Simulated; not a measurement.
# SiN+ (triplet): wave-function methods side by side at distance Si1–N2 = 3.979 Å, 6-31G

How much of the correlation energy of SiN+ (triplet) does each wave-function method recover here?

Method: 6-31G, core rule «outside noble gas», up to 6 orbitals frozen; program: unnamed code, Gaussian basis.

To be run: UHF; CCSD(T) on ROHF; CCSD(T) on UHF; BCCD(T) on ROHF; CISD as a restricted active space (open shells left free, so some higher excitations enter); CCSDT(Q) on ROHF; CCSDT(Q) on UHF; CISDTQ; CCSDTQ on ROHF; CCSDTQ on UHF; CASSCF and MRCISD+Q, 4 electrons in 4 orbitals; CASSCF and NEVPT2, 4 electrons in 4 orbitals; CASSCF and MRCISD+Q, 8 electrons in 8 orbitals; CASSCF and NEVPT2, 8 electrons in 8 orbitals; Full CI; Full CI in the symmetry of the determinant.

19 further runs of the same task are left out: 4 for a known fault of the program, 13 that didn't finish, 2 set aside as unsound or not needed. Runs told in other sessions of the task aren't counted.

### 1 The geometry

The geometry derives from a PBE0/def2-TZVP stationary point (not a proven minimum). One bond is set to the value named and the two fragments are kept rigid.

2 atoms, charge 1, spin multiplicity 3.

Atoms are counted from 1 here; the program's logs count them from 0.

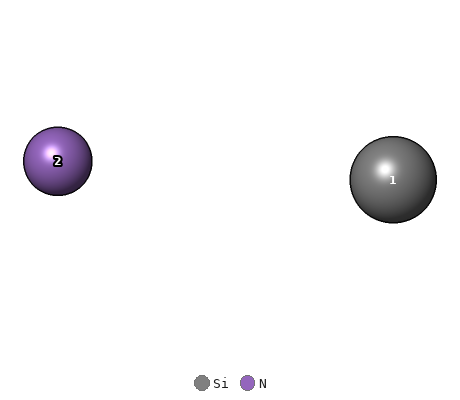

The structure; silicon grey, nitrogen purple; atoms are numbered from 1 in the order of the file.

In the tables R marks a restricted open-shell determinant and U an unrestricted one; 'pair' is the active space of 4 electrons in 4 orbitals; 'valence' is the active space of 8 electrons in 8 orbitals; energies count from the table's Hartree-Fock row.

### 2 UHF

in.yaml reads:

```yaml
crystal:
  periodic: [false, false, false]
  atoms:
    - {symbol: Si, position_ang: [0.000000, 0.000000, 0.000000]}
    - {symbol: N, position_ang: [0.000000, 0.000000, 3.979000]}
basis:
  gaussian: {orbitals: 6-31G}
total_charge: 1
magnetization: {spin_polarized: true, initial_magnetization: 2}
hamiltonian: {xc: hf}
output: {orbitals: {seedname: orbitals}}
```

On the command line:

```sh
dft run in.yaml --threads 1 --pin off --events-out ev --progress --plain --max-ram 2393MiB
```

Output, shortened:

```text
Functional definition: HF
  name "HF"
  cite "Fock, Z. Phys. 61, 126 (1930) doi:10.1007/BF01340294"
  parent pbe
[...]
272 factors; integrals over basis functions are off by at most 2.8e-4 eV
[...]
mean field -9331.69255451 eV, -342.9333761298 hartree, gradient 5.6e-6 eV, S^2 3.004797; 4 other end points of the search recorded, 0 dependent functions left out
reference -9331.69255451 eV, -342.9333761298 hartree; 11, 9 occupied and 11, 13 virtual orbitals, 272 factors
Total energy: -9331.69255451 eV, -342.9333761298 hartree
```

Run time: 0.3 s. Hardware: 1 thread of Arm Neoverse V1, shared host.

From the report: ⟨S²⟩ of the determinant 3.005 (pure triplet: 2.00). The determinant of HF (⟨S²⟩ 3.00) is far from a pure spin state, so its energy mixes those of several spin states; that is harmless only where they are near-degenerate.

### 3 CCSD(T) on ROHF

in.yaml reads:

```yaml
crystal:
  periodic: [false, false, false]
  atoms:
    - {symbol: Si, position_ang: [0.000000, 0.000000, 0.000000]}
    - {symbol: N, position_ang: [0.000000, 0.000000, 3.979000]}
basis:
  gaussian: {orbitals: 6-31G}
total_charge: 1
magnetization: {spin_polarized: false, initial_magnetization: 2}
correlation: {method: ccsd_t, electrons: outside_noble_gas}
```

Launched as before.

Output, shortened:

```text
Functional definition: HF
  name "HF"
  cite "Fock, Z. Phys. 61, 126 (1930) doi:10.1007/BF01340294"
  parent pbe
[...]
272 factors; integrals over basis functions are off by at most 2.8e-4 eV
[...]
mean field -9327.95462659 eV, -342.7960098126 hartree, gradient 5.9e-10 eV, S^2 2.000000; 32 other end points of the search recorded, 0 dependent functions left out
[...]
determinant -9327.95462659 eV, -342.7960098126 hartree, with singles and doubles -9330.45113085 eV, -342.8877546520 hartree
[...]
reference -9326.62555854 eV, -342.7471674624 hartree; 5, 3 occupied and 11, 13 virtual orbitals, 272 factors
second order -3.96080097 eV of doubles, -0.10883555 eV of singles
cycle   1  -6.79174270 eV  change    2.3e-7 eV  update   2.0e-6
cycle   2  -6.79174007 eV  change    2.6e-6 eV  update   1.7e-6
perturbative correction -0.00580030 eV, -0.0002131570 hartree
WARN: these amplitudes may be one of several solutions (largest doubles amplitude 0.12, level shift 8.64 eV)
Total energy: -9333.42309890 eV, -342.9969724633 hartree
```

It took 3.2 s on 1 thread of Arm Neoverse V1, shared host.

From the report: correlation -6.7975 eV; T1 0.335; largest double amplitude 0.12. The report flags that the cluster equations may have other roots.

### 4 CCSD(T) on UHF

Changes to in.yaml since step 3:

```diff
@@ -8,3 +8,3 @@
 total_charge: 1
-magnetization: {spin_polarized: false, initial_magnetization: 2}
+magnetization: {spin_polarized: true, initial_magnetization: 2}
 correlation: {method: ccsd_t, electrons: outside_noble_gas}
```

Same command.

Output, shortened:

```text
Functional definition: HF
  name "HF"
  cite "Fock, Z. Phys. 61, 126 (1930) doi:10.1007/BF01340294"
  parent pbe
[...]
272 factors; integrals over basis functions are off by at most 2.8e-4 eV
[...]
mean field -9331.69255451 eV, -342.9333761298 hartree, gradient 9.7e-9 eV, S^2 3.004797; 17 other end points of the search recorded, 0 dependent functions left out
[...]
6 core orbitals not correlated: weight in the atoms' cores, before any rotation towards them, 1.000 or more for the frozen orbitals, at most 0.000 for the correlated occupied ones
reference -9331.69255451 eV, -342.9333761298 hartree; 5, 3 occupied and 11, 13 virtual orbitals, 272 factors
second order -1.22189073 eV of doubles, -0.00000000 eV of singles
cycle   1  -1.76174123 eV  change    1.7e-6 eV  update   5.9e-6
perturbative correction -0.00642237 eV, -0.0002360177 hartree
Total energy: -9333.46071811 eV, -342.9983549437 hartree
```

Run time: 1.7 s. Hardware: 1 thread of Arm Neoverse V1, shared host.

From the report: ⟨S²⟩ of the determinant 3.005 (pure triplet: 2.00); correlation -1.7682 eV; T1 0.005; largest double amplitude 0.12. The determinant of CCSD(T) (⟨S²⟩ 3.00) is far from a pure spin state, so its energy mixes those of several spin states; high orders of coupled cluster remove much of that, low ones don't.

### 5 BCCD(T) on ROHF

Changes to in.yaml since step 4:

```diff
@@ -8,3 +8,3 @@
 total_charge: 1
-magnetization: {spin_polarized: true, initial_magnetization: 2}
-correlation: {method: ccsd_t, electrons: outside_noble_gas}
+magnetization: {spin_polarized: false, initial_magnetization: 2}
+correlation: {method: bccd_t, electrons: outside_noble_gas}
```

Same command.

Output, shortened:

```text
Functional definition: HF
  name "HF"
  cite "Fock, Z. Phys. 61, 126 (1930) doi:10.1007/BF01340294"
  parent pbe
[...]
272 factors; integrals over basis functions are off by at most 2.8e-4 eV
[...]
mean field -9327.95462659 eV, -342.7960098126 hartree, gradient 5.9e-10 eV, S^2 2.000000; 32 other end points of the search recorded, 0 dependent functions left out
[...]
determinant -9327.95462659 eV, -342.7960098126 hartree, with singles and doubles -9330.45113085 eV, -342.8877546520 hartree
[...]
reference -9326.62555854 eV, -342.7471674624 hartree; 5, 3 occupied and 11, 13 virtual orbitals, 272 factors
second order -3.96080097 eV of doubles, -0.10883555 eV of singles
cycle   1  -6.99162451 eV  change   -2.0e-1 eV  update   6.1e-2
[...]
cycle  25  -6.81093057 eV  change    1.2e-6 eV  update   8.7e-7
perturbative correction -0.00740267 eV, -0.0002720432 hartree
WARN: these amplitudes may be one of several solutions (largest doubles amplitude 0.12, level shift 8.64 eV)
Total energy: -9333.44389178 eV, -342.9977365873 hartree
```

Wall time 3.5 s (1 thread of Arm Neoverse V1, shared host).

From the report: correlation -6.8183 eV; largest double amplitude 0.12. The report flags that the cluster equations may have other roots.

### 6 CISD as a restricted active space (open shells left free, so some higher excitations enter)

Changes to in.yaml since step 5:

```diff
@@ -9,2 +9,2 @@
 magnetization: {spin_polarized: false, initial_magnetization: 2}
-correlation: {method: bccd_t, electrons: outside_noble_gas}
+correlation: {active_space: {ras: {orbitals: [3, 2, 11], electrons: 8, max_holes: 2, max_particles: 2}, fixed_orbitals: true}}
```

Same command.

Output, shortened:

```text
Functional definition: HF
  name "HF"
  cite "Fock, Z. Phys. 61, 126 (1930) doi:10.1007/BF01340294"
  parent pbe
[...]
272 factors; integrals over basis functions are off by at most 2.8e-4 eV
[...]
mean field -9327.95462659 eV, -342.7960098126 hartree, gradient 8.8e-7 eV, S^2 2.000000; 35 other end points of the search recorded, 0 dependent functions left out
reference -9327.95462659 eV, -342.7960098126 hartree; 11, 9 occupied and 11, 13 virtual orbitals, 272 factors
state -9332.08690546 eV, -342.9478682599 hartree
Total energy: -9332.08690546 eV, -342.9478682599 hartree
```

It took 1.4 s on 1 thread of Arm Neoverse V1, shared host.

From the report: 2,662 determinants.

### 7 CCSDT(Q) on ROHF

Changes to in.yaml since step 6:

```diff
@@ -9,2 +9,2 @@
 magnetization: {spin_polarized: false, initial_magnetization: 2}
-correlation: {active_space: {ras: {orbitals: [3, 2, 11], electrons: 8, max_holes: 2, max_particles: 2}, fixed_orbitals: true}}
+correlation: {method: ccsdt_q, electrons: outside_noble_gas}
```

Same command.

Output, shortened:

```text
Functional definition: HF
  name "HF"
  cite "Fock, Z. Phys. 61, 126 (1930) doi:10.1007/BF01340294"
  parent pbe
[...]
440 factors; integrals over basis functions are off by at most 2.9e-8 eV
[...]
mean field -9327.95465894 eV, -342.7960110013 hartree, gradient 5.1e-9 eV, S^2 2.000000; 41 other end points of the search recorded, 0 dependent functions left out
[...]
determinant -9327.95465894 eV, -342.7960110013 hartree, with singles and doubles -9330.45117496 eV, -342.8877562728 hartree
[...]
reference -9326.62554246 eV, -342.7471668716 hartree; 5, 3 occupied and 11, 13 virtual orbitals, 440 factors
second order -3.96090094 eV of doubles, -0.10883615 eV of singles
cycle   1  -6.79180392 eV  change    5.1e-6 eV  update   9.9e-3
[...]
cycle 114  -6.82413419 eV  change    9.3e-7 eV  update   8.9e-8
perturbative correction -0.01667603 eV, -0.0006128327 hartree
WARN: these amplitudes may be one of several solutions (largest doubles amplitude 0.71, level shift 8.64 eV)
Total energy: -9333.46635268 eV, -342.9985620102 hartree
```

Wall time 11 s (1 thread of Arm Neoverse V1, shared host).

From the report: correlation -6.8408 eV; T1 0.181; largest double amplitude 0.71. The report flags that the cluster equations may have other roots.

### 8 CCSDT(Q) on UHF

Changes to in.yaml since step 7:

```diff
@@ -8,3 +8,3 @@
 total_charge: 1
-magnetization: {spin_polarized: false, initial_magnetization: 2}
+magnetization: {spin_polarized: true, initial_magnetization: 2}
 correlation: {method: ccsdt_q, electrons: outside_noble_gas}
```

Same command.

Output, shortened:

```text
Functional definition: HF
  name "HF"
  cite "Fock, Z. Phys. 61, 126 (1930) doi:10.1007/BF01340294"
  parent pbe
[...]
440 factors; integrals over basis functions are off by at most 2.9e-8 eV
[...]
mean field -9331.69257739 eV, -342.9333769705 hartree, gradient 1.0e-8 eV, S^2 3.004797; 19 other end points of the search recorded, 0 dependent functions left out
[...]
reference -9331.69257739 eV, -342.9333769705 hartree; 5, 3 occupied and 11, 13 virtual orbitals, 440 factors
second order -1.22190681 eV of doubles, -0.00000000 eV of singles
cycle   1  -1.56330427 eV  change   -3.4e-1 eV  update   5.5e-2
[...]
cycle   7  -1.77009726 eV  change   -7.6e-8 eV  update   7.5e-7
perturbative correction -0.00014385 eV, -0.0000052863 hartree
Total energy: -9333.46281849 eV, -342.9984321312 hartree
```

Run time: 8 s. Hardware: 1 thread of Arm Neoverse V1, shared host.

From the report: ⟨S²⟩ of the determinant 3.005 (pure triplet: 2.00); correlation -1.7702 eV; T1 0.005; largest double amplitude 0.12. The determinant of CCSDT(Q) (⟨S²⟩ 3.00) is far from a pure spin state, so its energy mixes those of several spin states; high orders of coupled cluster remove much of that, low ones don't.

### 9 CISDTQ

in.yaml reads:

```yaml
crystal:
  periodic: [false, false, false]
  atoms:
    - {symbol: Si, position_ang: [0.000000, 0.000000, 0.000000]}
    - {symbol: N, position_ang: [0.000000, 0.000000, 3.979000]}
basis:
  gaussian: {orbitals: 6-31G}
total_charge: 1
magnetization: {spin_polarized: false, initial_magnetization: 2}
correlation: {active_space: {ras: {orbitals: [3, 2, 11], electrons: 8, max_holes: 4, max_particles: 4}, fixed_orbitals: true}}
```

The command is unchanged.

Output, shortened:

```text
Functional definition: HF
  name "HF"
  cite "Fock, Z. Phys. 61, 126 (1930) doi:10.1007/BF01340294"
  parent pbe
[...]
272 factors; integrals over basis functions are off by at most 2.8e-4 eV
[...]
mean field -9327.95462659 eV, -342.7960098126 hartree, gradient 8.8e-7 eV, S^2 2.000000; 35 other end points of the search recorded, 0 dependent functions left out
reference -9327.95462659 eV, -342.7960098126 hartree; 11, 9 occupied and 11, 13 virtual orbitals, 272 factors
state -9333.43289313 eV, -342.9973323944 hartree
Total energy: -9333.43289313 eV, -342.9973323944 hartree
```

Run time: 4.1 s. Hardware: 1 thread of Arm Neoverse V1, shared host.

From the report: 142,534 determinants.

### 10 CCSDTQ on ROHF

Changes to in.yaml since step 9:

```diff
@@ -9,2 +9,2 @@
 magnetization: {spin_polarized: false, initial_magnetization: 2}
-correlation: {active_space: {ras: {orbitals: [3, 2, 11], electrons: 8, max_holes: 4, max_particles: 4}, fixed_orbitals: true}}
+correlation: {method: ccsdtq, electrons: outside_noble_gas}
```

Launched as before.

Output, shortened:

```text
Functional definition: HF
  name "HF"
  cite "Fock, Z. Phys. 61, 126 (1930) doi:10.1007/BF01340294"
  parent pbe
[...]
440 factors; integrals over basis functions are off by at most 2.9e-8 eV
[...]
mean field -9327.95465894 eV, -342.7960110013 hartree, gradient 5.1e-9 eV, S^2 2.000000; 41 other end points of the search recorded, 0 dependent functions left out
[...]
determinant -9327.95465894 eV, -342.7960110013 hartree, with singles and doubles -9330.45117496 eV, -342.8877562728 hartree
[...]
reference -9326.62554246 eV, -342.7471668716 hartree; 5, 3 occupied and 11, 13 virtual orbitals, 440 factors
second order -3.96090094 eV of doubles, -0.10883615 eV of singles
cycle   1  -6.79180392 eV  change    5.1e-6 eV  update   1.0e-2
[...]
cycle  68  -6.82674853 eV  change    6.8e-9 eV  update   5.0e-8
WARN: these amplitudes may be one of several solutions (largest doubles amplitude 0.68, level shift 8.64 eV)
Total energy: -9333.45229099 eV, -342.9980452529 hartree
```

It took 59 s on 1 thread of Arm Neoverse V1, shared host; peak memory 0.27 GiB.

From the report: correlation -6.8267 eV; T1 0.191; largest double amplitude 0.68. The report flags that the cluster equations may have other roots.

(Continued in part 2 of 3.)
